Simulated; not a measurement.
## Run report: Cu, single-point calculation

- system: Cu (Cmcm, 8 atoms in the cell)
- method: DFT PBEsol, scalar-relativistic, plane waves, PAW, no spin polarisation

The structure derives from a Materials Project entry. Figures and captions count atoms from 1; the log counts them from 0 in places.

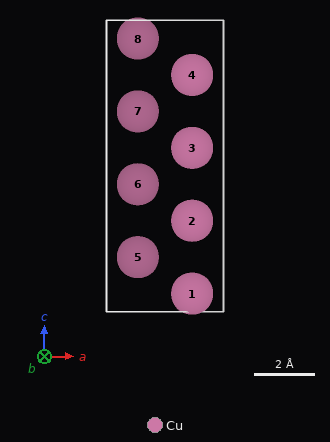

Fig. 1: The input geometry (spheres-only view of the cell of the calculation, along the b axis; atoms are numbered from 1 in the order of the input).

**Input file**
```yaml
crystal:
  lattice:
    - [-1.2147387595, 3.9596227297, 0.0]
    - [-2.429477519, 0.0, 0.0]
    - [0.0, 0.0, 9.8702819059]
  atoms:
    - { symbol: Cu, position: [0.7322848295, 0.1338575853, 0.0625] }
    - { symbol: Cu, position: [0.7322848295, 0.1338575853, 0.3125] }
    - { symbol: Cu, position: [0.7322848295, 0.1338575853, 0.5625] }
    - { symbol: Cu, position: [0.7322848295, 0.1338575853, 0.8125] }
    - { symbol: Cu, position: [0.2677151705, 0.8661424147, 0.1875] }
    - { symbol: Cu, position: [0.2677151705, 0.8661424147, 0.4375] }
    - { symbol: Cu, position: [0.2677151705, 0.8661424147, 0.6875] }
    - { symbol: Cu, position: [0.2677151705, 0.8661424147, 0.9375] }
basis:
  ecutwfc: 520.0
kpoints:
  mp_grid: { grid: [11, 19, 5] }
hamiltonian:
  xc: pbesol
scf:
  occupations: { method: cold, width: 0.05 }
output:
  forces: true
  stress: true
  eigenvalues: true
```

Launched with:
```bash
dft run input.yaml --threads 4 --pin off --max-ram 8192MiB --backend cpu --events-out ev --progress --plain --runs-dir out
```

**What the program printed**
```
Warning: crystal.symmetry: narrowed to the stabiliser of the k-point mesh — unitary ops 32 → 16; excluded 16 operations that carry a point of the 11×19×5 mesh (shift [0, 0, 0]) off the mesh (the run samples exactly the mesh kpoints.mp_grid names, as under crystal.symmetry.detect: false, and its converged state has the mesh's symmetry, not the crystal's; ε∞, the Born charges and the force constants of a linear response (`dielectric:` by the response, `phonons.method: dfpt`) are averaged over those of the crystal's operations that the state keeps within a tolerance, where `mesh_tensors`, `unaveraged_element` or `gamma_mean_max_change_ev_ang2` stands beside them; a row that `dielectric.field_direction` solves alone is averaged likewise, with nothing beside; a Γ-centred mesh of equal divisions is mapped onto itself by every operation and keeps the whole group, as does a half-shifted one under kpoints.further_shifts: images)
Engine: dft, x86_64-unknown-linux-gnu
Pseudopotentials: kind: paw
Pseudopotential: Cu, paw, valence charge 19, recommended cutoff 420 eV (normal), Cu.paw
Functional definition: PBEsol
  exchange = pbesol_x
  correlation = pbesol_c
Crystal: 8 atoms, lattice volume = 94.950 Å³
Basis set: ecut = 520 eV, 2559 PW (Γ), exchange–correlation on 64×40×150 points (8 copies of the dense FFT grid, shifted against one another)
Bands: 92, of which v1, the nominal top of the filled ones, is band 76 counted from 1 (75 counted from 0)
Symmetry: 16 space group operations
k-points: 315 of 1045
Non-local potential: Cu, projectors of the file, l = 0: 3, l = 1: 2, l = 2: 3, l = 3: 1
PAW form: soft (Blöchl's): semilocal exchange-correlation on the pseudo side does not see the compensation charge
PAW frozen core: Cu, regenerated for the run's functional, and the local potential with it (the file was generated under x = pbe(κ = 0.804, μ = 0.2195149727645171), c = pbe(β = 0.06672455060314922))
PAW one-centre angular grid: Cu, 590 points (default); XC on 64 Gauss nodes
Initial density: superposition of atomic densities (neutral atoms: chi_scale 0, normalization atom), corrected by the library's trained network
Initial wavefunctions: pseudopotential atomic-orbital guess
Functional: x = pbesol(κ = 0.804, μ = 0.12345679012345678), c = pbesol(β = 0.046)
SCF iter   1: F=—  HF=-52708.973051 eV  |F-HF|=—  |Δ(HF+E_count)|=         —  Δρ=2.12e-2  dr2=2.18e-1  ethr=1.77e-3  ⟨swp⟩=5.0  Hψ=94139  notcnv=0  defer=1014
preconditioner: auto → Kerker (q_TF=auto, 2.951 Å⁻¹)  [metal: Δε(μ)=0.015 eV  Ē_g=10.403 eV  σ=0.050 eV  W_gap=0.19  n_scr=34 (ndim 8)  ℏωp=35.7 eV  f_vac=0.000  D(μ)=3.09/eV (n_scr^D=16)]
SCF iter   2: F=—  HF=-52708.920777 eV  |F-HF|=—  |Δ(HF+E_count)|=   5.23e-2  S|Δr|=    0.00e0  Δρ=2.00e-3  dr2=2.70e-3  ethr=1.44e-4  ⟨swp⟩=2.0  Hψ=48216  notcnv=0  defer=2873
SCF iter   3: F=—  HF=-52708.918880 eV  |F-HF|=—  |Δ(HF+E_count)|=   1.90e-3  S|Δr|=    0.00e0  Δρ=2.21e-3  dr2=3.15e-3  ethr=1.77e-6  ⟨swp⟩=2.0  Hψ=47283  notcnv=0  defer=2873
SCF iter   4: F=—  HF=-52708.917858 eV  |F-HF|=—  |Δ(HF+E_count)|=   1.02e-3  S|Δr|=    0.00e0  Δρ=2.45e-4  dr2=5.31e-5  ethr=1.77e-6  ⟨swp⟩=2.0  Hψ=35956  notcnv=0  defer=2873
SCF iter   5: F=—  HF=-52708.917872 eV  |F-HF|=—  |Δ(HF+E_count)|=   1.37e-5  S|Δr|=    0.00e0  Δρ=9.05e-5  dr2=8.61e-6  ethr=3.49e-8  ⟨swp⟩=2.1  Hψ=48822  notcnv=0  defer=2873
SCF iter   6: F=—  HF=-52708.917870 eV  |F-HF|=—  |Δ(HF+E_count)|=   1.46e-6  S|Δr|=    0.00e0  Δρ=1.62e-5  dr2=5.42e-7  ethr=5.66e-9  ⟨swp⟩=2.0  Hψ=39484  notcnv=0  defer=2873
SCF iter   7: F=-52708.917870 eV  HF=-52708.917870 eV  |F-HF|=1.25e-8  |Δ(HF+E_count)|=   2.02e-7  S|Δr|=    0.00e0  Δρ=4.99e-6  dr2=2.17e-8  ethr=6.58e-11  ⟨swp⟩=8.3  Hψ=130352  notcnv=0
SCF 1 converged in 7 iterations: F = -52708.917870 eV  dr2 = 2.17e-8
  greatest PAW one-centre occupation: 1.000 electrons in one spin orbital (limit 2), on the Cu atom at site 7 (counted from 0), in its partial waves of l = 0
```

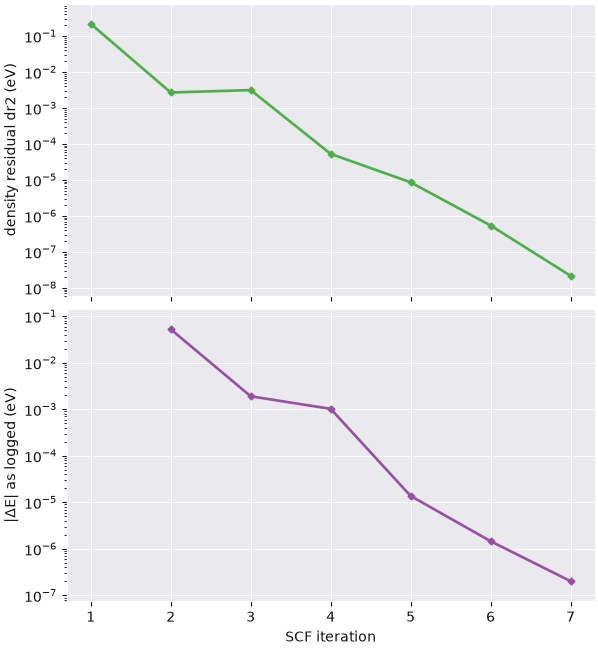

Fig. 2: Convergence of the self-consistent field: density residual dr2 and size of the energy change against the SCF iteration. The residual falls almost steadily, with no more than small rises.

```
SCF converged after 7 iterations
Stability not checked: this state was not tested for a lower state beside it, because cold or Methfessel-Paxton smearing, or corrected tetrahedra, fill the levels in a way that the test cannot read (fill_not_monotonic; see scf.lower_state_search)
Free energy (F): -52708.917870 eV
Harris-Foulkes:  -52708.917870 eV  (|F-HF|=1.25e-8)
Internal energy: -52708.917293 eV  (E = F + TS)
E sigma→0 (E₀):  -52708.917678 eV
Entropy (-TS):   -0.000576 eV (-0.072 meV/atom)
Fermi energy:    16.455565 eV
--- Per-component energies (eV) ---
  E_band       = -2912.767878
  E_kinetic    = 2404.287232
  E_local      = -32900.504640  (includes V_loc(G=0)·N_el)
  E_nonlocal   = 3138.958040
  E_hartree    = 14486.628217
  E_xc         = -712.758832
  E_vxc        = -923.872426  (∫ρ·V_xc dr)
  E_paw        = -13015.521576  (= ΣΔE_a)
  E_vpaw       = -3604.874371  (= ΣTr[D̂ρ^β])
  E_aug_tail   = 0.000953  (compensation charges beyond the density's cutoff)
  E_ewald      = -26111.656305
  E_core_change = 1.649618  (= ΣΔE_core)
  E_smearing   = -0.000576  (= −TS)
  E_closure    = 0.000000  (closes the sum)
  Σ components = -52708.917870   (vs F -52708.917870, Δ=0.00e0)
--- Forces (eV/Å), atoms counted from 1 ---
  atom   1  Cu     0.00142892     0.00410097     0.00000000
  atom   2  Cu     0.00142892     0.00410097    -0.00000000
  atom   3  Cu     0.00142892     0.00410097    -0.00000000
  atom   4  Cu     0.00142892     0.00410097    -0.00000000
  atom   5  Cu    -0.00142892    -0.00410097    -0.00000000
  atom   6  Cu    -0.00142892    -0.00410097     0.00000000
  atom   7  Cu    -0.00142892    -0.00410097     0.00000000
  atom   8  Cu    -0.00142892    -0.00410097     0.00000000
  max |Σ_I F_I| component: 8.67e-19 eV/Å
--- Stress (GPa, compression-positive) ---
       -0.128053      -0.092445      -0.000000
       -0.092445       0.019039       0.000000
        0.000000      -0.000000       0.078058
  P = ⅓ Tr σ = -0.0103 GPa (-0.103 kbar)
--- Band table (eV; the first three rows and the last of 315) ---
  k-point 0: bands = ["-95.8184", "-95.8117", "-95.8117", "-95.8010", "-95.8010", "-95.7990", "-95.7980", "-95.7980", "-53.4081", "-53.3855", "-53.3855", "-53.3852", "-53.3852", "-53.3562", "-53.3562", "-53.3349", "-53.3349", "-53.3284", "-53.3284", "-53.3188", "-53.2928", "-53.2928", "-53.2796", "-53.2777", "-53.2674", "-53.2620", "-53.2620", "-53.2536", "-53.2536", "-53.2532", "-53.2519", "-53.2519", "7.0578", "8.6296", "8.6296", "11.4317", "11.8128", "11.8128", "12.1597", "12.1597", "12.2181", "12.4071", "12.4071", "12.4968", "12.4968", "12.7128", "12.7353", "12.7353", "13.1584", "13.1584", "13.2287", "13.2287", "13.4373", "13.5254", "13.5254", "13.7146", "13.7488", "13.7488", "13.9821", "13.9821", "14.0651", "14.0651", "14.1517", "14.2959", "14.2959", "14.4695", "14.6698", "14.7410", "14.7410", "14.7912", "14.7912", "14.7954", "14.7954", "14.8138", "15.0705", "16.3327", "16.4739", "16.4739", "19.5675", "19.5675", "21.3269", "21.8868", "21.8868", "23.3487", "23.3487", "24.6867", "24.6867", "25.9280", "25.9280", "31.2050", "32.3959", "32.3959"]
  k-point 1: bands = ["-95.8181", "-95.8139", "-95.8093", "-95.8027", "-95.7997", "-95.7989", "-95.7982", "-95.7979", "-53.4071", "-53.3930", "-53.3864", "-53.3805", "-53.3764", "-53.3672", "-53.3451", "-53.3449", "-53.3439", "-53.3249", "-53.3207", "-53.3131", "-53.2994", "-53.2874", "-53.2819", "-53.2783", "-53.2672", "-53.2638", "-53.2601", "-53.2549", "-53.2531", "-53.2527", "-53.2522", "-53.2518", "7.1234", "8.0814", "9.2672", "11.3247", "11.4711", "11.9697", "12.0747", "12.2264", "12.2433", "12.3330", "12.4556", "12.5483", "12.6151", "12.6567", "12.7215", "12.7706", "13.1022", "13.1685", "13.2323", "13.2763", "13.4138", "13.4215", "13.6942", "13.7286", "13.7585", "13.7659", "13.9129", "13.9647", "14.0449", "14.1460", "14.1507", "14.1712", "14.4399", "14.5285", "14.6854", "14.7426", "14.7496", "14.7722", "14.7816", "14.8040", "14.8056", "14.8070", "14.8720", "15.7584", "16.6023", "17.4174", "18.6932", "20.5118", "21.3476", "21.3632", "21.6941", "22.5830", "23.7141", "24.3729", "25.0441", "26.5325", "26.8545", "30.3860", "30.7957", "31.2349"]
  k-point 2: bands = ["-95.8172", "-95.8157", "-95.8070", "-95.8047", "-95.7987", "-95.7987", "-95.7985", "-95.7982", "-53.4042", "-53.3994", "-53.3833", "-53.3766", "-53.3718", "-53.3675", "-53.3576", "-53.3553", "-53.3345", "-53.3261", "-53.3155", "-53.3070", "-53.2995", "-53.2888", "-53.2832", "-53.2802", "-53.2664", "-53.2653", "-53.2582", "-53.2565", "-53.2529", "-53.2526", "-53.2521", "-53.2518", "7.3191", "7.6408", "9.9650", "10.6756", "11.5849", "11.7597", "12.1869", "12.2388", "12.2501", "12.2862", "12.4862", "12.5620", "12.6843", "12.7109", "12.7433", "12.7662", "13.0780", "13.1057", "13.3098", "13.3146", "13.3536", "13.3766", "13.7668", "13.7928", "13.7974", "13.8096", "13.8467", "13.8774", "14.0943", "14.1276", "14.2099", "14.2752", "14.3684", "14.5123", "14.7165", "14.7469", "14.7522", "14.7663", "14.7674", "14.7892", "14.8105", "14.8109", "14.8345", "15.2308", "17.1819", "17.8938", "18.5853", "19.9373", "21.4118", "21.5233", "21.5254", "22.5972", "22.9824", "23.6140", "26.8727", "27.8358", "28.1561", "28.7194", "29.2718", "29.6287"]
  k-point 314: bands = ["-95.8090", "-95.8081", "-95.8064", "-95.8056", "-95.8029", "-95.8019", "-95.8017", "-95.8010", "-53.4060", "-53.4043", "-53.3976", "-53.3950", "-53.3569", "-53.3512", "-53.3505", "-53.3439", "-53.3093", "-53.3085", "-53.3073", "-53.3062", "-53.3060", "-53.3049", "-53.3019", "-53.2993", "-53.2755", "-53.2739", "-53.2640", "-53.2612", "-53.2526", "-53.2513", "-53.2490", "-53.2488", "9.3493", "9.6225", "10.0803", "10.3363", "11.0306", "11.2173", "11.3722", "11.4200", "12.1435", "12.2373", "12.5852", "12.6793", "12.7918", "12.8243", "12.8899", "12.8968", "13.0025", "13.0390", "13.4821", "13.5337", "13.6322", "13.7240", "13.7537", "13.7823", "13.8750", "13.8883", "14.0070", "14.0649", "14.1364", "14.3117", "14.3232", "14.3911", "14.4032", "14.4211", "14.4838", "14.5334", "14.5576", "14.6626", "14.7492", "14.7680", "14.7733", "14.8256", "14.9787", "14.9852", "15.1632", "15.2496", "15.4428", "15.6356", "21.2936", "21.7485", "22.5402", "23.0637", "29.2619", "29.9100", "30.3058", "30.6037", "31.0324", "31.4247", "31.7217", "31.8537"]
```

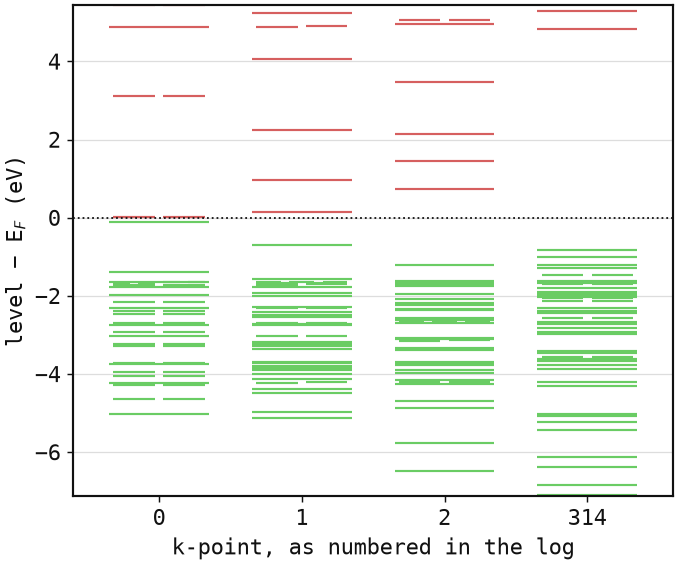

Fig. 3: Kohn–Sham levels near the Fermi level (dotted) at the few k-points that the log prints; levels within 0.02 eV of each other stand side by side. The system is metallic on the full mesh.

**Summary**

```csv
quantity,value
outcome,converged
space group (tolerance 0.01 Å),Cmcm (63)
electrons treated,152
free energy,−52708.9179 eV
Fermi energy,16.456 eV
gap on the k-point mesh,none (metallic)
pressure,−0.01 GPa
largest force (length of the vector),0.004 eV/Å
hardware,"4 threads of Intel Xeon @ 2.50GHz (Skylake/Cascade Lake), 189 GiB of memory available, shared host"
wall time,90 s (CPU time 5.2 min)
peak memory,2.4 GiB
```

The program warns: the k-point mesh lowers the symmetry that the run can use.
